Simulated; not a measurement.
# Single-point calculation of Ni

Ni (2 atoms in the cell), computed with DFT, PBE, plane waves, PAW, spin-polarised.

The structure derives from an entry of the Crystallography Open Database.

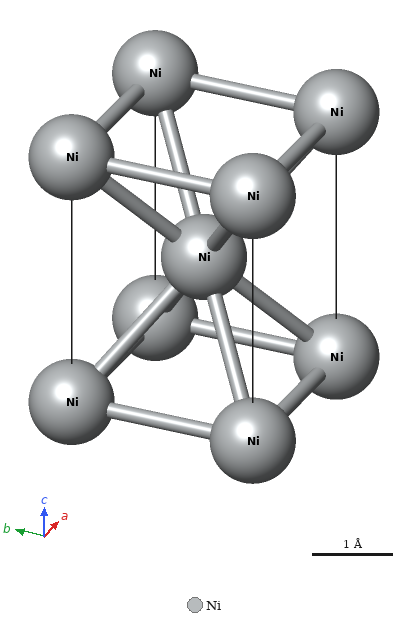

Fig. 1: The structure as given in the input (ball-and-stick view of the cell of the calculation, seen at an oblique angle).

The input
```yaml
crystal:
  lattice:
    - [1.7768532555, 1.7768532555, 0.0]
    - [-1.7768532555, 1.7768532555, 0.0]
    - [0.0, 0.0, 3.4785348367]
  atoms:
    - { symbol: Ni, position: [0.0, 0.0, 0.0], spin: 0.75 }
    - { symbol: Ni, position: [0.5, 0.5, 0.5], spin: 0.75 }
basis:
  ecutwfc: 420
kpoints:
  mp_grid: { grid: [20, 20, 14] }
hamiltonian:
  xc: pbe
scf:
  occupations: { method: gaussian, width: 0.2 }
  mixing: { preconditioner: none }
output:
  forces: true
  eigenvalues: true
  stress: true
magnetization:
  spin_polarized: true
```

Run as:
```bash
dft run input.yaml --threads 1 --pin off --max-ram 2560MiB --backend cpu --events-out ev --progress --plain --runs-dir out
```

What the program printed
```
Engine: dft, x86_64-unknown-linux-gnu
Pseudopotentials: kind: paw
Pseudopotential: Ni, paw, valence charge 18, recommended cutoff 420 eV (normal), Ni.paw
Functional definition: PBE
  parameter kappa = 0.804
  parameter beta = 0.06672455060314922
  exchange = pbe_x(kappa = kappa, mu = beta*pi^2/3)
  correlation = pbe_c(beta = beta)
Crystal: 2 atoms, lattice volume = 21.965 Å³
Basis set: ecut = 420 eV, 419 PW (Γ), exchange–correlation on 36×36×48 points (8 copies of the dense FFT grid, shifted against one another)
Bands: 23, of which v1, the nominal top of the filled ones, is band 18 counted from 1 (17 counted from 0)
Symmetry: 32 space group operations
Space group: I4/mmm (ITA 139), of the structure as read, at distance tolerance 2.8e-5 Å
Magnetic group: BNS 139.531 (UNI 1191), of the structure as read, at distance tolerance 2.8e-5 Å
k-points: 528 of 5600
Non-local potential: Ni, projectors of the file, l = 0: 3, l = 1: 2, l = 2: 3, l = 3: 1
PAW form: soft (Blöchl's): semilocal exchange-correlation on the pseudo side does not see the compensation charge
PAW one-centre angular grid: Ni, 590 points (default); XC on 64 Gauss nodes
Initial density: superposition of atomic densities (chi_scale 0.1, normalization cell)
Starting moments: Σ|m| = 1.5 μB on 2 of 2 sites
Initial wavefunctions: pseudopotential atomic-orbital guess
Functional: x = pbe(κ = 0.804, μ = 0.2195149727645171), c = pbe(β = 0.06672455060314922)
iter 1 solved again at ethr=2.69e-3 eV; its pass at ethr=3.10e-3 eV (dr2=9.68e-1 eV) is discarded
SCF iter   1: F=—  HF=-11677.926334 eV  |F-HF|=—  |Δ(HF+E_count)|=         —  Δρ=7.74e-2 (↑1.12e-2 ↓7.74e-2)  dr2=9.68e-1  dr2_m=2.52e-1  M=1.667 μB ∫|m|=1.770 μB  β_m=0.30  ethr=2.69e-3  ⟨swp⟩=1.0  Hψ=118970  notcnv=0
Mixer restart at iter 1: flushing history
SCF iter   2: F=—  HF=-11677.758749 eV  |F-HF|=—  |Δ(HF+E_count)|=   1.68e-1  Δρ=4.21e-2 (↑4.21e-2 ↓1.96e-2)  dr2=3.50e-1  dr2_m=3.68e-2  M=1.490 μB ∫|m|=1.610 μB  β_m=0.26  ethr=2.69e-3  ⟨swp⟩=2.0  Hψ=39279  notcnv=0
SCF iter   3: F=—  HF=-11678.218371 eV  |F-HF|=—  |Δ(HF+E_count)|=   4.60e-1  Δρ=2.14e-2 (↑2.14e-2 ↓9.64e-3)  dr2=4.19e-2  dr2_m=2.71e-2  M=1.487 μB ∫|m|=1.617 μB  β_m=0.58  ethr=9.71e-4  ⟨swp⟩=2.7  Hψ=45588  notcnv=0  defer=253
SCF iter   4: F=—  HF=-11679.307022 eV  |F-HF|=—  |Δ(HF+E_count)|=    1.09e0  Δρ=2.19e-2 (↑1.03e-2 ↓2.19e-2)  dr2=1.28e-1  dr2_m=9.24e-3  M=1.330 μB ∫|m|=1.499 μB  β_m=0.79  ethr=1.16e-4  ⟨swp⟩=2.0  Hψ=44759  notcnv=0  defer=255
SCF iter   5: F=—  HF=-11679.466042 eV  |F-HF|=—  |Δ(HF+E_count)|=   1.59e-1  Δρ=8.12e-3 (↑3.68e-3 ↓8.12e-3)  dr2=1.69e-2  dr2_m=1.21e-3  M=1.281 μB ∫|m|=1.460 μB  β_m=0.89  ethr=1.16e-4  ⟨swp⟩=2.1  Hψ=43434  notcnv=0  defer=262
SCF iter   6: F=—  HF=-11679.472899 eV  |F-HF|=—  |Δ(HF+E_count)|=   6.86e-3  Δρ=1.02e-3 (↑2.69e-4 ↓1.02e-3)  dr2=2.03e-4  dr2_m=3.40e-5  M=1.272 μB ∫|m|=1.453 μB  β_m=0.94  ethr=4.69e-5  ⟨swp⟩=2.1  Hψ=36470  notcnv=0  defer=262
SCF iter   7: F=—  HF=-11679.472998 eV  |F-HF|=—  |Δ(HF+E_count)|=   9.89e-5  Δρ=1.43e-4 (↑2.40e-5 ↓1.43e-4)  dr2=2.82e-6  dr2_m=1.11e-6  M=1.270 μB ∫|m|=1.451 μB  β_m=0.97  ethr=5.63e-7  ⟨swp⟩=2.2  Hψ=37642  notcnv=0  defer=261
SCF iter   8: F=—  HF=-11679.472999 eV  |F-HF|=—  |Δ(HF+E_count)|=   9.97e-7  Δρ=3.62e-5 (↑6.35e-6 ↓3.62e-5)  dr2=2.19e-7  dr2_m=5.29e-8  M=1.270 μB ∫|m|=1.451 μB  β_m=0.97  ethr=7.84e-9  ⟨swp⟩=2.1  Hψ=38736  notcnv=0  defer=261
SCF iter   9: F=—  HF=-11679.472999 eV  |F-HF|=—  |Δ(HF+E_count)|=  6.42e-10  Δρ=1.37e-6 (↑9.70e-7 ↓1.37e-6)  dr2=2.69e-10  dr2_m=1.46e-10  M=1.270 μB ∫|m|=1.451 μB  β_m=0.95  ethr=6.08e-10  ⟨swp⟩=2.1  Hψ=34126  notcnv=0  defer=261
SCF iter  10: F=-11679.472999 eV  HF=-11679.472999 eV  |F-HF|=7.28e-11  |Δ(HF+E_count)|=  3.82e-10  Δρ=8.13e-7 (↑1.39e-7 ↓8.13e-7)  dr2=1.21e-10  dr2_m=2.50e-11  M=1.270 μB ∫|m|=1.451 μB  ethr=1.00e-12  ⟨swp⟩=2.4  Hψ=77447  notcnv=0
SCF 1 converged in 10 iterations: F = -11679.472999 eV  dr2 = 1.21e-10
  greatest PAW one-centre occupation: 1.001 electrons in one spin orbital (limit 2), on the Ni atom at site 1 (counted from 0), in its partial waves of l = 1
```

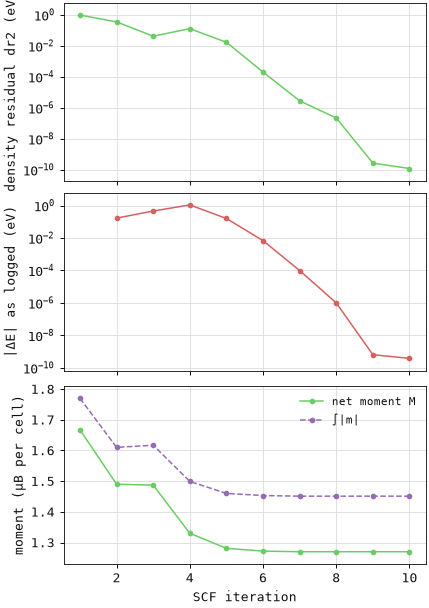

Fig. 2: Convergence of the self-consistent field: density residual dr2, size of the energy change and magnetic moment against the SCF iteration. The residual comes down, with one marked jump up, by a factor of about 3, at step 4. The net moment goes from 1.7 to 1.3 μB per cell.

```
SCF converged after 10 iterations
Magnetization: 1.2702 μB (18.6351 up, 17.3649 down)
Absolute magnetization: 1.4525 μB (∫|ρ↑−ρ↓|, with the PAW one-centre terms)
Spin contamination: 0.0141 ħ² per cell (⟨S²⟩ above its minimum at these occupations)
Per-site moments (μB) at R_I (Å): [(0.6740859017332772, 1.025646112171573), (0.6740859017332762, 1.025646112171573)]
Free energy (F): -11679.472999 eV
Harris-Foulkes:  -11679.472999 eV  (|F-HF|=7.28e-11)
Internal energy: -11679.405379 eV  (E = F + TS)
E sigma→0 (E₀):  -11679.439189 eV
Entropy (-TS):   -0.067621 eV (-33.810 meV/atom)
Fermi energy:    17.965356 eV
--- Per-component energies (eV) ---
  E_band       = -575.465571
  E_kinetic    = 563.837279
  E_local      = -6905.115516  (includes V_loc(G=0)·N_el)
  E_nonlocal   = 1271.305400
  E_hartree    = 2881.666572
  E_xc         = -169.409097
  E_vxc        = -218.439653  (∫ρ·V_xc dr)
  E_paw        = -3259.439856  (= ΣΔE_a)
  E_vpaw       = -1050.386030  (= ΣTr[D̂ρ^β])
  E_aug_tail   = 0.000994  (compensation charges beyond the density's cutoff)
  E_ewald      = -6062.251155
  E_smearing   = -0.067621  (= −TS)
  E_closure    = 0.000000  (closes the sum)
  Σ components = -11679.472999   (vs F -11679.472999, Δ=0.00e0)
--- Forces (eV/Å), atoms counted from 1 ---
  atom   1  Ni     0.00000000    -0.00000000     0.00000000
  atom   2  Ni     0.00000000    -0.00000000    -0.00000000
  max |Σ_I F_I| component: 8.57e-29 eV/Å
--- Stress (GPa, compression-positive) ---
       -2.204818       0.000000       0.000000
        0.000000      -2.204818      -0.000000
        0.000000      -0.000000       0.167303
  P = ⅓ Tr σ = -1.4141 GPa (-14.141 kbar)
--- Band table (eV; the first three rows and the last of 1056) ---
  k-point 0 ↑: bands = ["-85.6874", "-85.6427", "-46.1456", "-46.0360", "-46.0360", "-45.9513", "-45.9513", "-45.9438", "8.9095", "13.3366", "13.7670", "15.4941", "15.4941", "15.6206", "16.6311", "16.7705", "17.4008", "17.4948", "17.4948", "20.6490", "27.4127", "32.2662", "32.2662"]
  k-point 1 ↑: bands = ["-85.6868", "-85.6432", "-46.1432", "-46.0349", "-46.0349", "-45.9523", "-45.9523", "-45.9464", "8.9777", "13.3425", "13.7885", "15.5126", "15.5126", "15.5954", "16.6405", "16.7487", "17.3909", "17.4599", "17.4599", "20.2715", "27.9080", "32.3728", "32.3728"]
  k-point 2 ↑: bands = ["-85.6852", "-85.6449", "-46.1360", "-46.0318", "-46.0318", "-45.9554", "-45.9554", "-45.9542", "9.1810", "13.3516", "13.8521", "15.5214", "15.5679", "15.5679", "16.6681", "16.6854", "17.3591", "17.3591", "17.3616", "19.3847", "29.1516", "32.6861", "32.6861"]
  k-point 527 ↓: bands = ["-84.7983", "-84.7983", "-45.2631", "-45.2631", "-45.2631", "-45.2631", "-45.2032", "-45.2032", "14.6311", "14.6311", "15.4854", "15.4854", "15.4854", "15.4854", "17.2323", "17.2323", "18.3158", "18.3158", "25.7539", "25.7539", "25.7539", "25.7539", "27.8542"]
```

Key numbers

```tsv
quantity	value
outcome	converged
space group (tolerance 0.01 Å)	I4/mmm (139)
electrons treated	36
free energy	−11679.4730 eV
Fermi energy	17.965 eV
gap on the k-point mesh	none (metallic)
net moment of the cell	1.27 μB
integrated absolute moment	1.45 μB
pressure	−1.41 GPa
largest force (length of the vector)	under 0.001 eV/Å
hardware	1 thread of Intel Xeon @ 2.50GHz (Skylake/Cascade Lake), 64 GiB of memory available, shared host
wall time	43 s
peak memory	0.72 GiB
```

Notes

Settings chosen away from the usual ones: scf.occupations.width set to 0.2 (from 0.1); scf.mixing.preconditioner set to none. These settings are looser than, or depart from, a standard set-up, so the numbers are not reference values for this system.
